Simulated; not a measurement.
# CoTe: which magnetic order is lowest

A self-consistent run ends on one state, which hangs on the start. Several orders of CoTe are therefore started and their energies compared.

Main program and level: unnamed code; PBEsol with U = 3.5 eV on Co d; plane-wave spin-polarised DFT, collinear, default PAW files, self-consistent single point.

The database entry behind the starting cell differs from later determinations by our own check (0.1 to 0.3 % short, probably kX units), so it need not match the best structure at ambient conditions.

### Step 1. Set-up

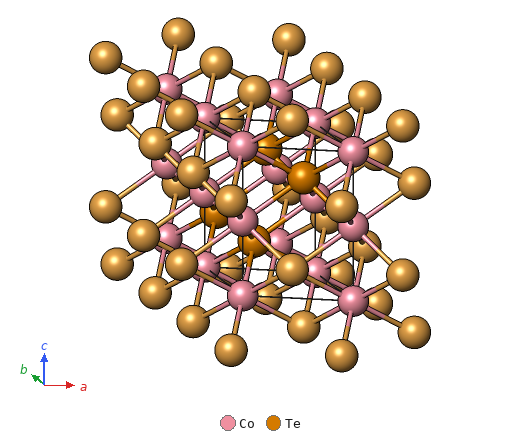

The cell as given, slightly off an axis (cobalt pink, tellurium orange). 1×2×1 cells are drawn. Some periodic images of atoms are drawn too.

### Step 2. Order 1, typed as ferro ++

A self-consistent run from these starting moments shows which magnetic state they lead to.

All moments start parallel, the simplest order.

input.yaml

```yaml
crystal:
  lattice:
    - [3.886, 0.0, 0.0]
    - [-1.943, 3.3653747191, 0.0]
    - [0.0, 0.0, 5.36]
  atoms:
    - { symbol: Co, position: [0.0, 0.0, 0.0], spin: 3.0 }
    - { symbol: Co, position: [0.0, 0.0, 0.5], spin: 3.0 }
    - { symbol: Te, position: [0.3333333333, 0.6666666667, 0.25] }
    - { symbol: Te, position: [0.6666666667, 0.3333333333, 0.75] }
magnetization:
  spin_polarized: true
kpoints:
  mp_grid: { grid: [8, 8, 6] }
hamiltonian:
  xc: pbesol
  hubbard: { sites: [{ species: Co, l: d, u_eff: 3.5 }] }
scf:
  occupations: { method: fermi_dirac, width: 0.1 }
  lower_state_search: "off"
checkpoint:
  write: ground.run
  compress: false
  write_wavefunctions: false
  write_every: 100000
output:
  write_density: true
  write_potential: true
  elf: true
  volumetric_format: npy
```

Launch:

```bash
$ dft run input.yaml --threads 4 --pin off --max-ram 8192MiB --backend cpu --events-out ev --progress --plain --runs-dir out
```

Numbers of over 12 decimals in the logs are rounded to 6 here.

The program printed:

```text
Co: projections on atomic orbitals take those of the free atom [Ne] 3s2 3p6 3d7 4s2, of charge +0.00 (hamiltonian.pseudopotentials.projection_atoms); the dataset's partial waves leave at most 1.4e-6 of an orbital's norm unspanned inside its sphere
Te: projections on atomic orbitals take those of the free atom [Kr] 4d10 5s2 5p4, of charge +0.00 (hamiltonian.pseudopotentials.projection_atoms); the dataset's partial waves leave at most 7.8e-6 of an orbital's norm unspanned inside its sphere
Engine: dft, aarch64-unknown-linux-gnu
Pseudopotentials: kind: paw
Pseudopotential: Co, paw, valence charge 17, recommended cutoff 420 eV (normal), Co.paw
Pseudopotential: Te, paw, valence charge 16, recommended cutoff 420 eV (normal), Te.paw
Functional definition: PBEsol
  exchange = pbesol_x
  correlation = pbesol_c
Crystal: 4 atoms, lattice volume = 70.097 Å³
Basis set: ecut = 420 eV, 1397 PW (Γ)
Bands: 44, of which v1, the nominal top of the filled ones, is band 33 counted from 1 (32 counted from 0)
Symmetry: 24 space group operations
Space group: P63/mmc (ITA 194), of the structure as read, at distance tolerance 4.1e-5 Å
Magnetic group: BNS 194.263 (UNI 1493), of the structure as read, at distance tolerance 4.1e-5 Å
k-points: 40 of 384
Non-local potential: Co, projectors of the file, l = 0: 3, l = 1: 2, l = 2: 3, l = 3: 1
Non-local potential: Te, projectors of the file, l = 0: 2, l = 1: 2, l = 2: 2, l = 3: 2
PAW form: soft (Blöchl's): semilocal exchange-correlation on the pseudo side does not see the compensation charge
PAW frozen core: Co, regenerated for the run's functional, and the local potential with it (the file was generated under x = pbe(κ = 0.804, μ = 0.219515), c = pbe(β = 0.066725))
PAW frozen core: Te, regenerated for the run's functional, and the local potential with it (the file was generated under x = pbe(κ = 0.804, μ = 0.219515), c = pbe(β = 0.066725))
PAW one-centre angular grid: Co, 590 points (default); XC on 64 Gauss nodes
PAW one-centre angular grid: Te, 590 points (default); XC on 64 Gauss nodes
Initial density: superposition of atomic densities (chi_scale 0.1, normalization cell)
Starting moments: Σ|m| = 6 μB on 2 of 4 sites
Initial wavefunctions: pseudopotential atomic-orbital guess
Functional: x = pbesol(κ = 0.804, μ = 0.123457), c = pbesol(β = 0.046)
SCF iter   1: F=—  HF=-23984.613555 eV  |F-HF|=—  |Δ(HF+E_count)|=         —  Δρ=1.99e-1 (↑4.59e-2 ↓1.99e-1)  dr2=1.96e1  dr2_m=9.04e0  M=2.311 μB ∫|m|=2.725 μB  β_m=0.30  ethr=3.10e-3  ⟨swp⟩=7.8  Hψ=14260  notcnv=0  defer=18
preconditioner: auto → Kerker (q_TF=auto, 2.701 Å⁻¹)  [metal: Δε(μ)=0.027 eV  Ē_g=10.814 eV  σ=0.100 eV  W_gap=0.07  n_scr=22 (ndim 8)  ℏωp=24.3 eV  f_vac=0.000  D(μ)=3.06/eV (n_scr^D=22)]
spin=Collinear: Kerker preconditioning applied to the charge; magnetization (m = ρ↑ − ρ↓) channel mixes plain (no charge-response kernel on spin).
SCF iter   2: F=—  HF=-23983.740451 eV  |F-HF|=—  |Δ(HF+E_count)|=   8.73e-1  Δρ=9.85e-2 (↑9.85e-2 ↓6.11e-2)  dr2=1.22e0  dr2_m=3.71e0  M=3.536 μB ∫|m|=3.874 μB  β_m=0.30  ethr=3.10e-3  ⟨swp⟩=3.0  Hψ=8014  notcnv=0  defer=205
Mixer restart at iter 2: flushing history
spin-set hold released at iteration 2 (the charge has settled, or the pull on large starting moments outlasts its swing): the magnetisation degrees of freedom join the quasi-Newton model from the next iteration; the mixer history was flushed
SCF iter   3: F=—  HF=-23984.172918 eV  |F-HF|=—  |Δ(HF+E_count)|=   4.32e-1  Δρ=8.42e-2 (↑6.46e-2 ↓8.42e-2)  dr2=1.57e0  dr2_m=3.39e0  M=2.996 μB ∫|m|=3.408 μB  β_m=0.65  ethr=1.85e-3  ⟨swp⟩=2.1  Hψ=5601  notcnv=0  defer=196
SCF iter   4: F=—  HF=-23984.946101 eV  |F-HF|=—  |Δ(HF+E_count)|=   7.73e-1  Δρ=4.39e-2 (↑4.39e-2 ↓2.72e-2)  dr2=3.61e-1  dr2_m=6.64e-1  M=2.911 μB ∫|m|=3.355 μB  β_m=0.82  ethr=1.85e-3  ⟨swp⟩=2.5  Hψ=4573  notcnv=0  defer=196
SCF iter   5: F=—  HF=-23985.494091 eV  |F-HF|=—  |Δ(HF+E_count)|=   5.48e-1  Δρ=2.47e-2 (↑1.11e-2 ↓2.47e-2)  dr2=6.16e-1  dr2_m=3.92e-2  M=2.514 μB ∫|m|=3.257 μB  β_m=0.91  ethr=5.47e-4  ⟨swp⟩=2.5  Hψ=5961  notcnv=0  defer=207
SCF iter   6: F=—  HF=-23985.496892 eV  |F-HF|=—  |Δ(HF+E_count)|=   2.80e-3  Δρ=1.01e-2 (↑3.83e-3 ↓1.01e-2)  dr2=9.26e-2  dr2_m=8.63e-3  M=2.377 μB ∫|m|=3.237 μB  β_m=0.96  ethr=5.47e-4  ⟨swp⟩=2.0  Hψ=4050  notcnv=0  defer=207
SCF iter   7: F=—  HF=-23985.510980 eV  |F-HF|=—  |Δ(HF+E_count)|=   1.41e-2  Δρ=3.98e-3 (↑3.98e-3 ↓3.67e-3)  dr2=2.36e-2  dr2_m=6.23e-4  M=2.284 μB ∫|m|=3.221 μB  β_m=0.98  ethr=1.40e-4  ⟨swp⟩=2.0  Hψ=5300  notcnv=0  defer=214
SCF iter   8: F=—  HF=-23985.513136 eV  |F-HF|=—  |Δ(HF+E_count)|=   2.16e-3  Δρ=2.25e-3 (↑1.91e-3 ↓2.25e-3)  dr2=6.06e-4  dr2_m=2.32e-3  M=2.309 μB ∫|m|=3.258 μB  β_m=0.99  ethr=3.57e-5  ⟨swp⟩=1.8  Hψ=4143  notcnv=0  defer=214
SCF iter   9: F=—  HF=-23985.515598 eV  |F-HF|=—  |Δ(HF+E_count)|=   2.46e-3  Δρ=1.20e-3 (↑1.06e-3 ↓1.20e-3)  dr2=1.90e-3  dr2_m=1.10e-4  M=2.297 μB ∫|m|=3.255 μB  β_m=0.99  ethr=9.18e-7  ⟨swp⟩=2.0  Hψ=5861  notcnv=0  defer=214
SCF iter  10: F=—  HF=-23985.515382 eV  |F-HF|=—  |Δ(HF+E_count)|=   2.16e-4  Δρ=1.07e-3 (↑1.84e-4 ↓1.07e-3)  dr2=5.13e-4  dr2_m=2.27e-4  M=2.294 μB ∫|m|=3.249 μB  β_m=0.96  ethr=9.18e-7  ⟨swp⟩=2.0  Hψ=5790  notcnv=0  defer=214
SCF iter  11: F=—  HF=-23985.515695 eV  |F-HF|=—  |Δ(HF+E_count)|=   3.13e-4  Δρ=2.41e-4 (↑4.55e-5 ↓2.41e-4)  dr2=2.51e-5  dr2_m=9.78e-6  M=2.297 μB ∫|m|=3.250 μB  β_m=0.98  ethr=7.77e-7  ⟨swp⟩=2.0  Hψ=3878  notcnv=0  defer=214
SCF iter  12: F=—  HF=-23985.515718 eV  |F-HF|=—  |Δ(HF+E_count)|=   2.24e-5  Δρ=4.22e-5 (↑4.22e-5 ↓3.23e-5)  dr2=3.36e-7  dr2_m=7.03e-7  M=2.298 μB ∫|m|=3.250 μB  β_m=0.99  ethr=3.81e-8  ⟨swp⟩=2.0  Hψ=5520  notcnv=0  defer=214
SCF iter  13: F=—  HF=-23985.515718 eV  |F-HF|=—  |Δ(HF+E_count)|=   3.83e-7  Δρ=1.10e-5 (↑9.43e-6 ↓1.10e-5)  dr2=1.42e-7  dr2_m=1.34e-8  M=2.298 μB ∫|m|=3.250 μB  β_m=0.98  ethr=1.52e-10  ⟨swp⟩=9.4  Hψ=14116  notcnv=0
iter 14 met the thresholds in force, and the SCF goes on: an eigenvalue changes by 0.76 meV, over its tolerance of 0.50 meV (output.eigenvalues, Limitations)
SCF iter  14: F=-23985.515718 eV  HF=-23985.515718 eV  |F-HF|=2.50e-8  |Δ(HF+E_count)|=   4.91e-8  Δρ=6.79e-6 (↑1.51e-6 ↓6.79e-6)  dr2=3.88e-8  dr2_m=6.16e-9  M=2.298 μB ∫|m|=3.250 μB  β_m=0.99  ethr=1.52e-10  ⟨swp⟩=2.7  Hψ=7501  notcnv=0
SCF iter  15: F=-23985.515718 eV  HF=-23985.515718 eV  |F-HF|=6.28e-9  |Δ(HF+E_count)|=   1.17e-9  Δρ=2.06e-6 (↑1.35e-6 ↓2.06e-6)  dr2=7.33e-9  dr2_m=1.11e-10  M=2.298 μB ∫|m|=3.250 μB  ethr=5.87e-11  ⟨swp⟩=1.0  Hψ=7208  notcnv=0
SCF 1 converged in 15 iterations: F = -23985.515718 eV  dr2 = 7.33e-9
  greatest PAW one-centre occupation: 1.003 electrons in one spin orbital (limit 2), on the Co atom at site 1 (counted from 0), in its partial waves of l = 1
SCF converged after 15 iterations
an eigenvalue changed by more than its tolerance at an iteration that met the thresholds in force, so the SCF went on 1 time: the last check found none over its tolerance
Magnetization: 2.2984 μB (34.1492 up, 31.8508 down)
Absolute magnetization: 3.2528 μB (∫|ρ↑−ρ↓|, with the PAW one-centre terms)
Spin contamination: 0.3951 ħ² per cell (⟨S²⟩ above its minimum at these occupations)
Per-site moments (μB) at R_I (Å): [(1.376710, 1.077981), (1.376710, 1.077981), (-0.131116, 1.077981), (-0.131116, 1.077981)]
Free energy (F): -23985.515718 eV
Harris-Foulkes:  -23985.515718 eV  (|F-HF|=6.28e-9)
Internal energy: -23985.467373 eV  (E = F + TS)
E sigma→0 (E₀):  -23985.491545 eV
Entropy (-TS):   -0.048346 eV (-12.086 meV/atom)
Fermi energy:    15.371212 eV
--- Per-component energies (eV) ---
  E_band       = -926.091573
  E_kinetic    = 1275.626728
  E_local      = -8671.655530  (includes V_loc(G=0)·N_el)
  E_nonlocal   = 321.130925
  E_hartree    = 4275.680231
  E_xc         = -562.925358
  E_vxc        = -618.388166  (∫ρ·V_xc dr)
  E_hubbard    = 2.726663  (on-site DFT+U / exact-exchange correction)
  E_vhub       = -22.494239  (the Hubbard potential's part of the band-sum identity)
  E_paw        = -12150.988381  (= ΣΔE_a)
  E_vpaw       = -1761.680184  (= ΣTr[D̂ρ^β])
  E_aug_tail   = -0.000247  (compensation charges beyond the density's cutoff)
  E_ewald      = -8476.188872
  E_core_change = 1.126469  (= ΣΔE_core)
  E_smearing   = -0.048346  (= −TS)
  E_closure    = 0.000000  (closes the sum)
  Σ components = -23985.515718   (vs F -23985.515718, Δ=0.00e0)
--- Band table (eV; the first three rows and the last of 80) ---
  k-point 0 ↑: bands = [... 29 lower, 12.7458, 14.4367, 14.8490, 14.8490, 16.8220, 16.8220, 17.1012, 18.0400, ... 7 higher]
  k-point 1 ↑: bands = [... 29 lower, 12.6458, 14.2485, 15.1052, 15.1052, 16.3492, 16.7666, 16.7666, 18.3264, ... 7 higher]
  k-point 2 ↑: bands = [... 29 lower, 12.4238, 13.8985, 14.9549, 15.6554, 15.6554, 16.5750, 16.5750, 19.0680, ... 7 higher]
  k-point 39 ↓: bands = [... 29 lower, 13.6719, 13.9468, 13.9468, 16.7486, 16.7486, 19.1391, 19.1391, 20.9536, ... 7 higher]
Occupation matrices written to <dir>
```

The job ended after 6 s (4 threads of Arm Neoverse V2, shared host; peak memory 0.54 GiB).

Reading the cycles: dr2 is the Hartree energy of the density residual (eV), the measure of convergence; HF is the Harris–Foulkes estimate of the energy, which meets the free energy F at convergence.

Site moment by atom:

```tsv
atom	site moment (μB)
Co1	1.38
Co2	1.38
Te3	-0.13
Te4	-0.13
```

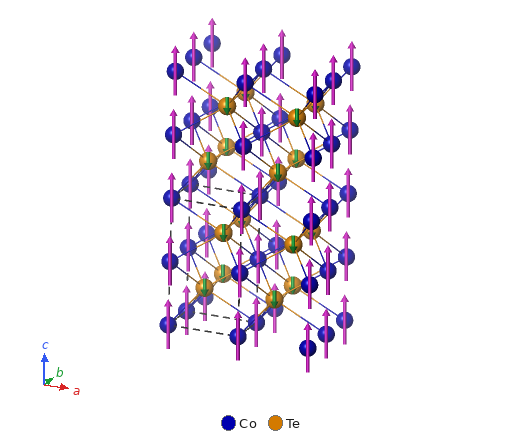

Site moment as arrows, the longest 1.38 μB. Up and down stand for the sign. Arrows give size and sign along the axis of quantisation, drawn up and down the page. Each arrow also spans its atom, so small moments look longer than they are. The two directions have two colours. Bonds to atoms that aren't drawn are left out. 2×2×2 cells are drawn. Some periodic images of atoms are drawn too.

The run ends ferromagnetic, with moments up to 1.38 μB.

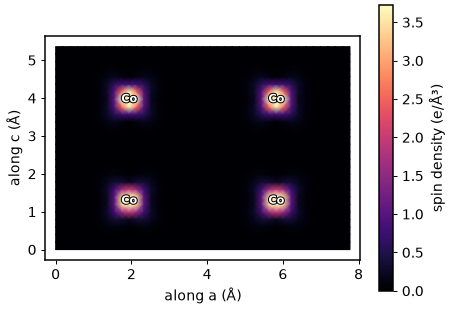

Spin density in the ac plane at fractional y = 0.000, with atoms of Co within 0.2 Å of it. The map starts off the cell's origin, so that atoms lie inside it.

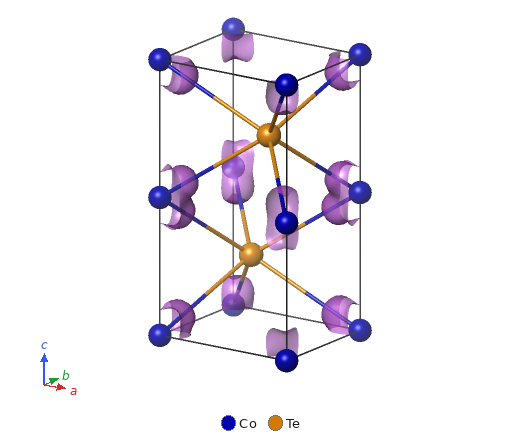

Surface of spin density = 0.21 e/Å³, which holds about 70 % of the integral of its size. Bonds to atoms that aren't drawn are left out.

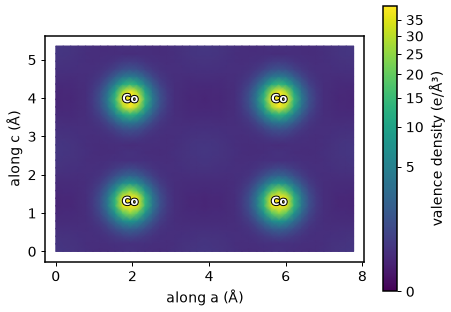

Valence density in the ac plane at fractional y = 0.000, with atoms of Co within 0.2 Å of it. It is the smooth field of the valence electrons, not physical close to the nuclei. The map starts off the cell's origin, so that atoms lie inside it. The colour scale is stretched toward low values.

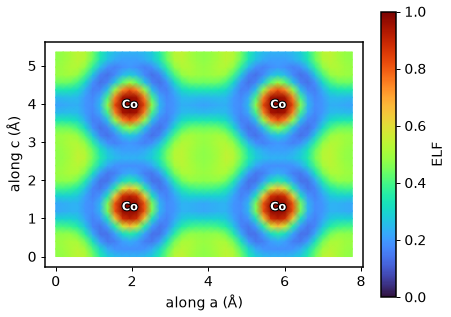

ELF in the ac plane at fractional y = 0.000, with atoms of Co within 0.2 Å of it. It is the smooth field of the valence electrons, not physical close to the nuclei. The map starts off the cell's origin, so that atoms lie inside it.

### Step 3. Start 2: antiferro +−

Now an order with opposed moments, at the same cutoff and smearing.

input.yaml, the sections that differ from step 2:

```yaml
crystal:
  lattice:
    - [3.886, 0.0, 0.0]
    - [-1.943, 3.3653747191, 0.0]
    - [0.0, 0.0, 5.36]
  atoms:
    - { symbol: Co, position: [0.0, 0.0, 0.0], spin: 3.0 }
    - { symbol: Co, position: [0.0, 0.0, 0.5], spin: -3.0 }
    - { symbol: Te, position: [0.3333333333, 0.6666666667, 0.25] }
    - { symbol: Te, position: [0.6666666667, 0.3333333333, 0.75] }
# magnetization, kpoints, hamiltonian, scf, checkpoint: as in step 2
# output: removed
```

The program printed:

```text
[...]
Crystal: 4 atoms, lattice volume = 70.097 Å³
Basis set: ecut = 420 eV, 1397 PW (Γ)
Bands: 44, of which v1, the nominal top of the filled ones, is band 33 counted from 1 (32 counted from 0)
Symmetry: 12 space group operations
[...]
k-points: 50 of 384
[...]
Starting moments: Σ|m| = 6 μB on 2 of 4 sites
Starting magnetic order: altermagnet, g-wave, bulk spin-momentum locking; spin-degenerate planes through Γ normal to [0 0 1], [1 -1 0], [1 2 0], [2 1 0] of the run's lattice
[...]
SCF iter   1: F=—  HF=-23984.623947 eV  |F-HF|=—  |Δ(HF+E_count)|=         —  Δρ=1.43e-1 (↑1.43e-1 ↓1.43e-1)  dr2=1.96e1  dr2_m=8.79e0  M=-0.000 μB ∫|m|=2.790 μB  β_m=0.30  ethr=3.10e-3  ⟨swp⟩=5.7  Hψ=16429  notcnv=0  defer=103
[...]
SCF iter  17: F=-23985.112518 eV  HF=-23985.112518 eV  |F-HF|=2.78e-8  |Δ(HF+E_count)|=   3.90e-8  Δρ=4.02e-6 (↑4.02e-6 ↓3.95e-6)  dr2=4.25e-8  dr2_m=9.64e-10  M=0.000 μB ∫|m|=2.951 μB  ethr=1.10e-10  ⟨swp⟩=1.0  Hψ=9871  notcnv=0
SCF 1 converged in 17 iterations: F = -23985.112518 eV  dr2 = 4.25e-8
[...]
SCF converged after 17 iterations
[...]
Magnetization: 0.0000 μB (33.0000 up, 33.0000 down)
Absolute magnetization: 2.9582 μB (∫|ρ↑−ρ↓|, with the PAW one-centre terms)
[...]
Per-site moments (μB) at R_I (Å): [(1.318178, 1.077981), (-1.318171, 1.077981), (8.527610595178383e-8, 1.077981), (8.527610593342632e-8, 1.077981)]
Free energy (F): -23985.112518 eV
[...]
Internal energy: -23985.022678 eV  (E = F + TS)
E sigma→0 (E₀):  -23985.067598 eV
Entropy (-TS):   -0.089840 eV (-22.460 meV/atom)
Fermi energy:    15.209720 eV
[...]
Occupation matrices written to <dir>
```

Run time: 7.2 s. Hardware: 4 threads; peak memory 0.59 GiB; 27 s of CPU time.

Site moment by atom:

```tsv
atom	site moment (μB)
Co1	1.32
Co2	-1.32
Te3	0.00
Te4	0.00
```

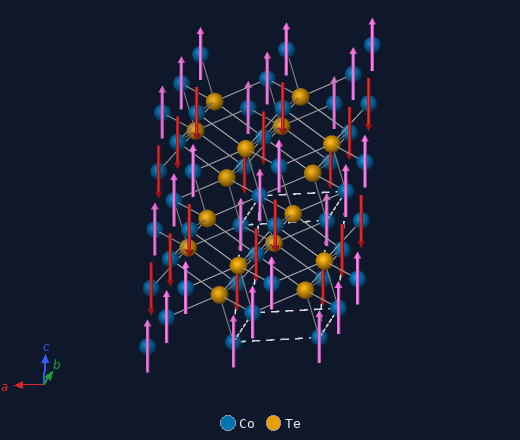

Site moment as arrows, the longest 1.32 μB. Up and down stand for the sign. Arrows give size and sign along the axis of quantisation, drawn up and down the page. The two directions have two colours. Bonds to atoms that aren't drawn are left out. 2×2×2 cells are drawn. Some periodic images of atoms are drawn too.

The run ends antiferromagnetic, with moments up to 1.32 μB, 101 meV an atom above the first run in free energy.

### Step 4. Run 3 (antiferro q=(0,1/2,0) +−−+)

Wavevectors q are in fractions of the reciprocal vectors of the first cell as typed.

The cell is doubled to 8 atoms to hold this order.

input.yaml, the sections that differ from step 3:

```yaml
crystal:
  lattice:
    - [3.886, 0.0, 0.0]
    - [-3.886, 6.7307494382, 0.0]
    - [0.0, 0.0, 5.36]
  atoms:
    - { symbol: Co, position: [0.0, 0.0, 0.0], spin: 3.0 }
    - { symbol: Co, position: [0.0, 0.5, 0.0], spin: -3.0 }
    - { symbol: Co, position: [0.0, 0.0, 0.5], spin: -3.0 }
    - { symbol: Co, position: [0.0, 0.5, 0.5], spin: 3.0 }
    - { symbol: Te, position: [0.3333333333, 0.3333333334, 0.25] }
    - { symbol: Te, position: [0.3333333333, 0.8333333333, 0.25] }
    - { symbol: Te, position: [0.6666666667, 0.1666666666, 0.75] }
    - { symbol: Te, position: [0.6666666667, 0.6666666666, 0.75] }
kpoints:
  mp_grid: { grid: [8, 4, 6] }
# magnetization, hamiltonian, scf, checkpoint: as in step 3
```

The program printed:

```text
[...]
Crystal: 8 atoms, lattice volume = 140.195 Å³
Basis set: ecut = 420 eV, 2759 PW (Γ)
Bands: 87, of which v1, the nominal top of the filled ones, is band 66 counted from 1 (65 counted from 0)
Symmetry: 8 space group operations
[...]
k-points: 52 of 192
[...]
Starting moments: Σ|m| = 12 μB on 4 of 8 sites
[...]
Free energy (F): -47970.935837 eV
[...]
Internal energy: -47970.865175 eV  (E = F + TS)
E sigma→0 (E₀):  -47970.900506 eV
Entropy (-TS):   -0.070662 eV (-8.833 meV/atom)
Fermi energy:    15.316666 eV
[...]
Occupation matrices written to <dir>
[key lines of the parts left out:]
SCF converged after 15 iterations
Magnetization: 0.0000 μB (66.0000 up, 66.0000 down)
```

Elapsed: 16 s, on 4 threads; peak memory 1.3 GiB; 63 s of CPU time.

Site moment by atom:

```tsv
atom	site moment (μB)
Co1	1.43
Co2	-1.43
Co3	-1.43
Co4	1.43
Te5	0.00
Te6	0.00
Te7	0.00
Te8	0.00
```

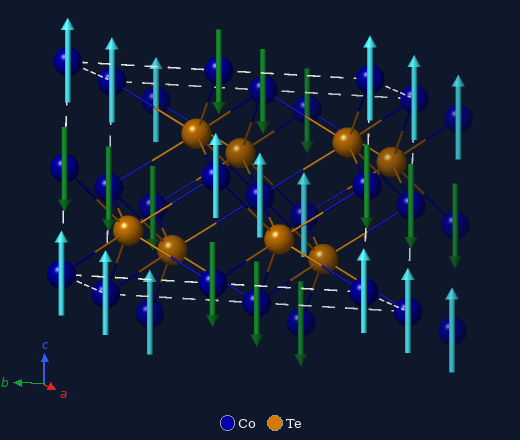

Site moment as arrows, the longest 1.43 μB. Up and down stand for the sign. Arrows give size and sign along the axis of quantisation, drawn up and down the page. The two directions have two colours. Bonds to atoms that aren't drawn are left out. 2×1×1 cells are drawn. Some periodic images of atoms are drawn too.

The run ends antiferromagnetic, with moments up to 1.43 μB, 11.9 meV an atom above the first run in free energy.

### Step 5. Order 4, typed as antiferro q=(0,1/2,0) +−+−

The density is converged from the given moments; the state reached depends on that start.

The cell is doubled to 8 atoms to hold this order.

Edit input.yaml of step 4 so:

```diff
@@ -8,4 +8,4 @@
     - { symbol: Co, position: [0.0, 0.5, 0.0], spin: -3.0 }
-    - { symbol: Co, position: [0.0, 0.0, 0.5], spin: -3.0 }
-    - { symbol: Co, position: [0.0, 0.5, 0.5], spin: 3.0 }
+    - { symbol: Co, position: [0.0, 0.0, 0.5], spin: 3.0 }
+    - { symbol: Co, position: [0.0, 0.5, 0.5], spin: -3.0 }
     - { symbol: Te, position: [0.3333333333, 0.3333333334, 0.25] }
```

The program printed:

```text
[...]
Crystal: 8 atoms, lattice volume = 140.195 Å³
Basis set: ecut = 420 eV, 2759 PW (Γ)
Bands: 87, of which v1, the nominal top of the filled ones, is band 66 counted from 1 (65 counted from 0)
Symmetry: 8 space group operations
[...]
k-points: 52 of 192
[...]
Starting moments: Σ|m| = 12 μB on 4 of 8 sites
[...]
Per-site moments (μB) at R_I (Å): [(1.424868, 1.077981), (-1.424836, 1.077981), (1.424868, 1.077981), (-1.424836, 1.077981), (-0.00284782, 1.077981), (0.00284842, 1.077981), (0.00284842, 1.077981), (-0.00284782, 1.077981)]
Free energy (F): -47970.462958 eV
[...]
Internal energy: -47970.317804 eV  (E = F + TS)
E sigma→0 (E₀):  -47970.390381 eV
Entropy (-TS):   -0.145154 eV (-18.144 meV/atom)
Fermi energy:    15.388267 eV
[...]
Occupation matrices written to <dir>
[key lines of the parts left out:]
SCF converged after 24 iterations
Magnetization: 0.0001 μB (66.0000 up, 66.0000 down)
```

It took 48 s on 4 threads; peak memory 1.3 GiB.

The run ends antiferromagnetic, with moments up to 1.42 μB, 71.1 meV an atom above the first run in free energy.

(Part 1 of 2 ends here.)

[Logs and program files are shortened in this print: banners, set-up blocks, solver, clock and traceback lines can be left out without a mark of their own.]

[Logs are printed without paths, hosts, clocks, repeated set-up lines and the standing remarks that a program may print on its own settings, such as how far it seeks lower states.]

[Hosts, paths, dates, database ids (printed as entryN), source tags and the programs' standing remarks are cut or masked in the printed files.]

[Where a cell is said to come from a database of computed structures, the database is the Materials Project.]
